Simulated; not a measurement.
# Cost against accuracy in the optics of VCl2O (model structure)

Settings are changed, step by step, from a base run on VCl2O (model structure). The cell was made here by substitution or stacking, whether or not such a phase is known.

Method: DFT, PBE+U, plane-wave PAW, default files, scalar-relativistic, independent-particle optical response without local fields.

## (1) The structure

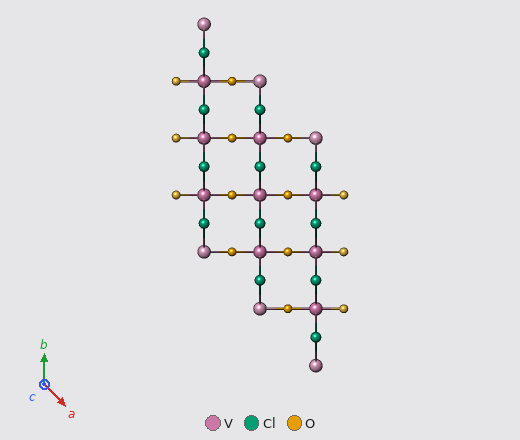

The starting structure, seen from above (vanadium pink, chlorine teal, oxygen orange). 2×3×1 cells are drawn. Some periodic images of atoms are drawn too.

The cell holds 4 atoms: 1 V, 2 Cl and 1 O. Its edges and angles: a = 4.779 Å, b = 3.408 Å, c = 30.379 Å, α = 90.0°, β = 90.0°, γ = 135.5°. All Br replaced by Cl in a single layer of VBr2O. Vacuum lies along c. The height across the vacuum is the one that the program set for its solve, not the one typed.

## (2) Relaxation

Spectra hang on bond lengths, so the cell is first brought to its minimum.

This step: DFT, PBE+U, plane-wave PAW, default files, scalar-relativistic, relaxation.

Contents of input.yaml:

```yaml
crystal:
  lattice:
    - [4.779367, 0.0, 0.0]
    - [-2.43126861, 2.38868902, 0.0]
    - [0.0, 0.0, 19.53960154]
  atoms:
    - { symbol: V, position: [0.00022274, 0.50012596, 0.5], spin: 2.0 }
    - { symbol: Cl, position: [0.0, 0.0, 0.41581846] }
    - { symbol: Cl, position: [0.00044548, 0.00025193, 0.58418154] }
    - { symbol: O, position: [0.50022274, 0.00012596, 0.5] }
  periodic: [true, true, false]
magnetization:
  spin_polarized: true
kpoints:
  mp_grid: { grid: [8, 11, 1] }
scf:
  occupations: { method: fermi_dirac, width: 0.05 }
hamiltonian:
  xc: pbe
  pseudopotentials: { kind: paw }
  hubbard: [{ species: V, l: d, u_eff: 3.25 }]
output:
  forces: true
  stress: true
relax:
  f_tol: 0.02
  max_steps: 50
  cell: {}
```

On the command line:

```sh
> dft run input.yaml --threads 4 --pin off --max-ram 8192MiB --backend cpu --events-out ev --progress --plain --runs-dir out
```

Numbers of over 12 decimals in the logs are rounded to 6 here.

The log of the run:

```text
[...]
cell:  # Å, volume = 386.6132 Å³
    - [5.044711, 0.100228, 0]
    - [-2.516156, 2.472676, 0]
    - [0, 0, 30.379495]
  atoms:
    - { symbol: V, position: [0.00022274, 0.500126, 0.321592] }
    - { symbol: Cl, position: [0.000222747, 0.000125735, 0.266936] }
    - { symbol: Cl, position: [0.000222733, 0.00012619, 0.376248] }
    - { symbol: O, position: [0.500223, 0.000125962, 0.321592] }
[key lines of the parts left out:]
SCF converged after 8 iterations
Magnetization: 1.0000 μB (17.0000 up, 16.0000 down)
Free energy (F): -5640.031669 eV
Fermi energy:    -7.029587 eV
P = ½ c Tr σ = 0.0349 N/m
```

Run time: 84 s. Hardware: 4 threads of Intel Xeon 6975P-C (Granite Rapids), shared host; peak memory 1.4 GiB; 5.4 min of CPU time.

With the open boundary the program solves in a cell lengthened to 30.4 Å along the normal; volumes below are of that cell.

Step by step:

```
step  energy less that of the first step (eV)  largest force component (eV/Å)  volume (Å³)
   1                                   0.0000                          0.6791       346.83
   2                                  -0.5521                          0.0837       368.08
   3                                  -0.6531                          0.0322       382.25
   4                                  -0.6598                          0.0384       385.47
   5                                  -0.6602                          0.0043       384.91
  6*                                  -0.6772                          0.0043       384.91
   7                                  -0.6774                          0.0009       386.61
  8*                                  -0.6778                          0.0009       386.61
  8*                                  -0.6778                          0.0009       386.61
```

Relaxation steps marked * repeat the geometry before them on a plane-wave basis chosen anew for their cell, so energy and pressure can jump there.

Forces are held to the 2 operations that the run works with; a distortion that breaks them can't arise in this run.

```
cell as run  before   after  change
      a (Å)   4.779   5.046  +5.6 %
      b (Å)   3.408   3.528  +3.5 %
      γ (°)  135.51  134.36  -0.8 %
```

The atoms that moved most (Å, along periodic axes as changes of fractional coordinates times the final cell, across vacuum about the mean position):

```
atom      dx     dy      dz  length
 Cl2   0.001  0.000  -0.016   0.016
 Cl3  -0.001  0.000   0.016   0.016
```

The relaxed structure:

```cif
data_structure
_symmetry_space_group_name_H-M 'P 1'
_symmetry_Int_Tables_number 1
_cell_length_a 5.0457
_cell_length_b 3.5278
_cell_length_c 30.3795
_cell_angle_alpha 90.000
_cell_angle_beta 90.000
_cell_angle_gamma 134.361
_cell_volume 386.61
loop_
_atom_site_label
_atom_site_type_symbol
_atom_site_fract_x
_atom_site_fract_y
_atom_site_fract_z
_atom_site_occupancy
V1 V 0.00022 0.50013 0.32159 1
Cl2 Cl 0.00022 0.00013 0.26694 1
Cl3 Cl 0.00022 0.00013 0.37625 1
O4 O 0.50022 0.00013 0.32159 1
```

The relaxation ends with a largest force component of 8.5e-4 eV/Å.

## (3) Spectrum

With the density converged, the vertical transitions are summed over the zone.

This step: DFT, PBE+U, plane-wave PAW, default files, scalar-relativistic, independent-particle optical response without local fields.

Contents of input.yaml:

```yaml
crystal:
  lattice:
    - [5.0447107702, 0.1002279413, 0.0]
    - [-2.5161561268, 2.4726759958, 0.0]
    - [0.0, 0.0, 18.32]
  atoms:
    - { symbol: V, position: [0.00022274, 0.5001259625, 0.5], spin: 2.0 }
    - { symbol: Cl, position: [0.0002227474, 0.0001257355, 0.4093658735] }
    - { symbol: Cl, position: [0.0002227326, 0.0001261895, 0.5906341265] }
    - { symbol: O, position: [0.50022274, 0.0001259625, 0.5] }
magnetization:
  spin_polarized: true
kpoints:
  mp_grid: { grid: [10, 10, 1] }
scf:
  occupations: { method: gaussian, width: 0.02 }
hamiltonian:
  xc: pbe
  pseudopotentials: { kind: paw }
  hubbard: [{ species: V, l: d, u_eff: 3.25 }]
output:
  optics:
    e_range: [0, 10]
    de: 0.05
    sigma: 0.1
    nscf_kmesh: { grid: [18, 18, 1] }
    bands: { spectra_wanted_up_to: 10 }
```

The log of the run:

```text
[...]
Crystal: 4 atoms, lattice volume = 233.143 Å³
Basis set: ecut = 420 eV, 4543 PW (Γ)
Bands: 22, of which v1, the nominal top of the filled ones, is band 17 counted from 1 (16 counted from 0)
[...]
k-points: 52 of 100
[...]
SCF 1 converged in 20 iterations: F = -5640.031867 eV  dr2 = 5.22e-12
[...]
SCF converged after 20 iterations
Magnetization: 1.0000 μB (17.0000 up, 16.0000 down)
[...]
Free energy (F): -5640.031867 eV
[...]
Fermi energy:    -3.447183 eV
[...]
(head of the table of spectra)
# eps_inf(xx yy zz) = 3.541231 3.569485 2.304311
# eps_inf_bands = all
# eps_inf_summed_bands(xx yy zz) = 3.460767 3.488896 2.215900
# eps_inf_completed(xx yy zz) = 3.541231 3.569485 2.304311
# k_sum = mesh_cells
# eps2_relative_error = 0.0008
# eps_inf_relative_error = 0.0043
# f_sum_n_eff(xx yy zz) = 16.599397 16.611036 15.587755 of n_electrons = 33.000000
# f_sum_n_eff_momentum_only(xx yy zz) = 17.359222 17.344271 16.940429
# n_bands = 37
# n_bands_set_by = photon_energy
# valid_up_to_ev = 13.479760
# evaluated_top_ev = 81.500000
# all_electron_strengths = true
# band_completion = completed
# lanczos_steps = 12
# wanted_up_to_ev = 10.000000
# change_inside_cells = 0.0021 (estimated)
```

The job ended after 2 min (4 threads; peak memory 4 GiB; 7.1 min of CPU time).

Numbers from this step:

* magnetization: 1.0000 μB
* absolute magnetization: 1.474 μB
* site moments: 0.8536, -0.03135, -0.03135, -0.1321 μB
* static polarisability along x: 3.705 Å
* onset (0.5 % absorbance, or the direct gap if higher): 1.160 eV
* strongest absorbance peak: 4.287 eV
* peak absorbance: 8.937 %
* least direct gap on the mesh: 1.103 eV
* bands summed: 37
* spectra valid up to: 13.48 eV
* program's estimate of the k-sum error in Im epsilon: 0.08 %
* electrons in the f-sum: 16.60

The absorbance of the free sheet has structure finer than the step of the table below, so its rows give means over 0.5 eV, whole bins alone (the curve runs from 0 to 10 eV). Peaks (eV: height): E ∥ x 1.95: 5.30, 2.95: 6.68, 4.30: 8.92, 4.75: 8.08, 5.85: 7.23, 6.30: 6.83, 9.40: 4.13; E ∥ y 1.95: 5.45, 2.95: 6.86, 4.30: 8.75, 4.75: 7.91, 5.85: 7.17, 6.30: 6.81, 9.40: 4.11.

The absorbance of the free sheet by photon energy; means over each step:

```
photon energy (eV)  E ∥ x (%)  E ∥ y (%)
               0.5          0          0
               1.0      0.216      0.212
               1.5       3.40       3.48
               2.0       4.38       4.50
               2.5       2.63       2.68
               3.0       5.92       6.07
               3.5       4.45       4.49
               4.0       4.92       4.85
               4.5       7.55       7.41
               5.0       6.31       6.26
               5.5       6.39       6.40
               6.0       6.45       6.41
               6.5       5.53       5.51
               7.0       4.04       4.01
               7.5       2.66       2.65
               8.0       2.40       2.40
               8.5       1.59       1.61
               9.0       1.99       1.98
               9.5       3.69       3.68
```

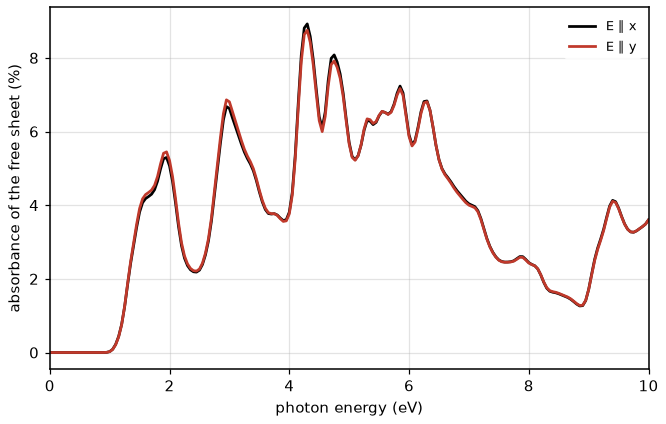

Absorbance of the free sheet against photon energy.

## (4) Sum at the mesh points, 18×18×1

How good is the plain sum over mesh points?

input.yaml, as its differences from that of step 3:

```diff
@@ -26,2 +26,3 @@
     nscf_kmesh: { grid: [18, 18, 1] }
+    kdotp_interpolation: "off"
     bands: { spectra_wanted_up_to: 10 }
```

The log of the run:

```text
[...]
Crystal: 4 atoms, lattice volume = 233.143 Å³
Basis set: ecut = 420 eV, 4543 PW (Γ)
Bands: 22, of which v1, the nominal top of the filled ones, is band 17 counted from 1 (16 counted from 0)
[...]
k-points: 52 of 100
[...]
SCF 1 converged in 20 iterations: F = -5640.031867 eV  dr2 = 5.22e-12
[...]
SCF converged after 20 iterations
Magnetization: 1.0000 μB (17.0000 up, 16.0000 down)
[...]
Free energy (F): -5640.031867 eV
[...]
Fermi energy:    -3.447183 eV
[...]
(head of the table of spectra)
# eps_inf(xx yy zz) = 3.540018 3.568352 2.304491
# eps_inf_bands = all
# eps_inf_summed_bands(xx yy zz) = 3.459561 3.487769 2.216078
# eps_inf_completed(xx yy zz) = 3.540018 3.568352 2.304491
# k_sum = mesh_points (output.optics.kdotp_interpolation: off)
# eps_inf_relative_error = 0.0044
# f_sum_n_eff(xx yy zz) = 16.598109 16.611829 15.595038 of n_electrons = 33.000000
# f_sum_n_eff_momentum_only(xx yy zz) = 17.348131 17.336628 16.940543
# n_bands = 37
# n_bands_set_by = photon_energy
# valid_up_to_ev = 13.562010
# evaluated_top_ev = 81.450000
# all_electron_strengths = true
# band_completion = completed
# lanczos_steps = 11
# wanted_up_to_ev = 10.000000
```

Run time: 62 s. Hardware: 4 threads; peak memory 4 GiB; 4 min of CPU time.

Numbers from this step:

| Quantity | Value |
| --- | --- |
| static polarisability along x | 3.703 Å |
| spectra valid up to | 13.56 eV |

The sum runs over mesh points 0.14 Å⁻¹ apart with no interpolation, so peaks are partly noise of the mesh and static values carry its error.

The absorbance of the free sheet, E ∥ x has structure finer than the step of the table below, so its rows give means over 0.5 eV, whole bins alone (the curve runs from 0 to 10 eV). Peaks (eV: height): base run 1.95: 5.30, 2.95: 6.68, 4.30: 8.92, 4.75: 8.08, 5.85: 7.23, 6.30: 6.83, 9.40: 4.13; sum at the mesh points, 18×18×1 1.75: 5.47, 2.95: 6.61, 4.30: 8.96, 4.70: 8.29, 5.50: 7.37, 6.25: 7.68, 7.00: 5.64.

The runs together, line E ∥ x. Table of absorbance of the free sheet, E ∥ x by photon energy; means over each step:

```
photon energy (eV)  base run (%)  sum at the mesh points, 18×18×1 (%)
               0.5             0                                    0
               1.0         0.216                                0.196
               1.5          3.40                                 3.42
               2.0          4.38                                 4.32
               2.5          2.63                                 2.66
               3.0          5.92                                 5.90
               3.5          4.45                                 4.48
               4.0          4.92                                 4.94
               4.5          7.55                                 7.58
               5.0          6.31                                 6.37
               5.5          6.39                                 6.28
               6.0          6.45                                 6.55
               6.5          5.53                                 5.19
               7.0          4.04                                 4.49
               7.5          2.66                                 2.30
               8.0          2.40                                 2.58
               8.5          1.59                                 1.56
               9.0          1.99                                 1.95
               9.5          3.69                                 3.66
```

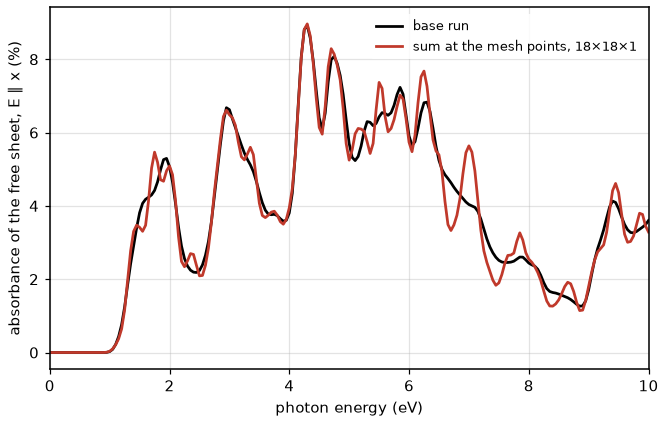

Absorbance of the free sheet, E ∥ x against photon energy.

The static polarisability stays at 3.70 Å and the least direct gap stays at 1.10 eV, in 52 % of the base run's time.

## (5) Uniaxial strain, x +6.0 %

Deforming the cell changes overlaps and with them gaps and oscillator strengths.

input.yaml, the sections that differ from step 4:

```yaml
crystal:
  lattice:
    - [5.3473934164, 0.1002279413, 0.0]
    - [-2.6671254944, 2.4726759958, 0.0]
    - [0.0, 0.0, 18.32]
  atoms:
    - { symbol: V, position: [0.00022274, 0.5001259625, 0.5], spin: 2.0 }
    - { symbol: Cl, position: [0.0002227474, 0.0001257355, 0.4093658735] }
    - { symbol: Cl, position: [0.0002227326, 0.0001261895, 0.5906341265] }
    - { symbol: O, position: [0.50022274, 0.0001259625, 0.5] }
kpoints:
  mp_grid: { grid: [7, 10, 1] }
output:
  optics:
    e_range: [0, 10]
    de: 0.05
    sigma: 0.1
    nscf_kmesh: { grid: [14, 18, 1] }
    bands: { spectra_wanted_up_to: 10 }
# magnetization, scf, hamiltonian: as in step 4
```

The log of the run:

```text
[...]
Crystal: 4 atoms, lattice volume = 247.131 Å³
Basis set: ecut = 420 eV, 4819 PW (Γ)
Bands: 22, of which v1, the nominal top of the filled ones, is band 17 counted from 1 (16 counted from 0)
[...]
k-points: 36 of 70
[...]
SCF 1 converged in 24 iterations: F = -5639.899662 eV  dr2 = 1.57e-12
[...]
SCF converged after 24 iterations
Magnetization: 1.0000 μB (17.0000 up, 16.0000 down)
[...]
Free energy (F): -5639.899662 eV
[...]
Fermi energy:    -3.715257 eV
[...]
(head of the table of spectra)
# eps_inf(xx yy zz) = 3.859643 4.028654 2.282478
# eps_inf_bands = all
# eps_inf_summed_bands(xx yy zz) = 3.780341 3.942922 2.191526
# eps_inf_completed(xx yy zz) = 3.859643 4.028654 2.282478
# k_sum = mesh_cells
# eps2_relative_error = 0.0009
# eps_inf_relative_error = 0.0043
# f_sum_n_eff(xx yy zz) = 16.486477 16.130178 15.276417 of n_electrons = 33.000000
# f_sum_n_eff_momentum_only(xx yy zz) = 17.208547 16.821542 16.552898
# n_bands = 37
# n_bands_set_by = photon_energy
# valid_up_to_ev = 13.148958
# evaluated_top_ev = 81.350000
# all_electron_strengths = true
# band_completion = completed
# lanczos_steps = 12
# wanted_up_to_ev = 10.000000
# change_inside_cells = 0.0024 (estimated)
```

Elapsed: 91 s, on 4 threads; peak memory 4.4 GiB; 5.9 min of CPU time.

This step gave:

| Property | Result |
| --- | --- |
| absolute magnetization | 1.637 μB |
| site moments | 0.9366, -0.04447, -0.04447, -0.1807 μB |
| static polarisability along x | 4.169 Å |
| onset (0.5 % absorbance, or the direct gap if higher) | 1.010 eV |
| strongest absorbance peak | 4.502 eV |
| peak absorbance | 9.893 % |
| least direct gap on the mesh | 0.8690 eV |
| spectra valid up to | 13.15 eV |
| program's estimate of the k-sum error in Im epsilon | 0.09 % |
| electrons in the f-sum | 16.49 |

The atoms keep their fractional positions in the strained cell; they aren't relaxed.

The absorbance of the free sheet, E ∥ x has structure finer than the step of the table below, so its rows give means over 0.5 eV, whole bins alone (the curve runs from 0 to 10 eV). Peaks (eV: height): base run 1.95: 5.30, 2.95: 6.68, 4.30: 8.92, 4.75: 8.08, 5.85: 7.23, 6.30: 6.83, 9.40: 4.13; uniaxial strain, x +6.0 % 1.70: 6.11, 2.95: 8.17, 3.95: 8.82, 4.50: 9.89, 5.45: 7.57.

The runs together, line E ∥ x. Table of absorbance of the free sheet, E ∥ x by photon energy; means over each step:

```
photon energy (eV)  base run (%)  uniaxial strain, x +6.0 % (%)
               0.5             0                         6.0e-4
               1.0         0.216                          0.970
               1.5          3.40                           4.94
               2.0          4.38                           2.81
               2.5          2.63                           1.99
               3.0          5.92                           6.67
               3.5          4.45                           3.77
               4.0          4.92                           6.80
               4.5          7.55                           7.73
               5.0          6.31                           5.90
               5.5          6.39                           7.18
               6.0          6.45                           6.04
               6.5          5.53                           4.36
               7.0          4.04                           2.43
               7.5          2.66                           2.39
               8.0          2.40                           1.44
               8.5          1.59                           1.31
               9.0          1.99                           2.18
               9.5          3.69                           3.21
```

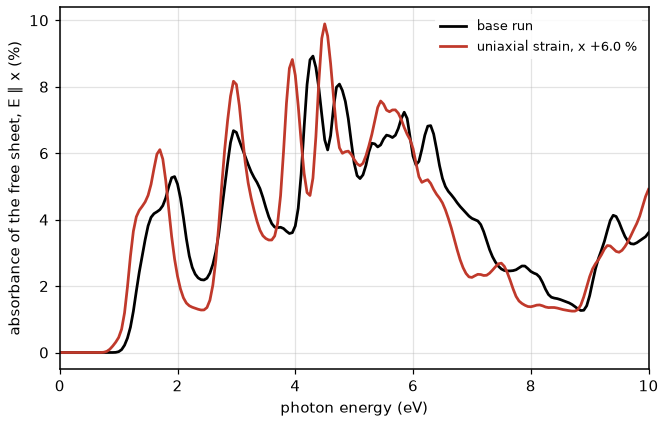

Absorbance of the free sheet, E ∥ x against photon energy.

The static polarisability goes from 3.70 to 4.17 Å, the least direct gap goes from 1.10 to 0.869 eV, the onset goes from 1.16 to 1.01 eV and the strongest peak goes from 4.29 to 4.50 eV, in 76 % of the base run's time.

## (6) Another setting tried

In this try the input is made faulty on purpose, to show what that does.

input.yaml, as its differences from that of step 5:

```diff
@@ -2,4 +2,4 @@
   lattice:
-    - [5.3473934164, 0.1002279413, 0.0]
-    - [-2.6671254944, 2.4726759958, 0.0]
+    - [5.0447107702, 0.1002279413, 0.0]
+    - [-2.5161561268, 2.4726759958, 0.0]
     - [0.0, 0.0, 18.32]
@@ -13,5 +13,6 @@
 kpoints:
-  mp_grid: { grid: [7, 10, 1] }
+  mp_grid: { grid: [10, 10, 1] }
 scf:
   occupations: { method: gaussian, width: 0.02 }
+  max_iter: 60
 hamiltonian:
@@ -24,4 +25,4 @@
     de: 0.05
-    sigma: 0.1
-    nscf_kmesh: { grid: [14, 18, 1] }
+    sigma: "100 fs"
+    nscf_kmesh: { grid: [18, 18, 1] }
     bands: { spectra_wanted_up_to: 10 }
```

The log of the run:

```text
Error: YAML parse error: error: line 26 column 12: expected [energy], got [time] (`fs`)
  --> <input>:26:12
   |
24 |     e_range: [0, 10]
25 |     de: 0.05
26 |     sigma: "100 fs"
   |            ^ expected [energy], got [time] (`fs`)
27 |     nscf_kmesh: { grid: [18, 18, 1] }
28 |     bands: { spectra_wanted_up_to: 10 }
   |
```

It took 0.02 s on 4 threads; peak memory 0.031 GiB.

The run ended with an error.

The program's message: “Error: YAML parse error: error: line 26 column 12: expected [energy], got [time] (`fs`)”

The change that led to it: output.optics.sigma = "100 fs".

The base run's input doesn't have this fault.

(Continued in part 2 of 2.)

[Logs are printed without paths, hosts, clocks, repeated set-up lines and the standing remarks that a program may print on its own settings, such as how far it seeks lower states.]

[Hosts, paths, dates, database ids (printed as entryN), source tags and the programs' standing remarks are cut or masked in the printed files.]
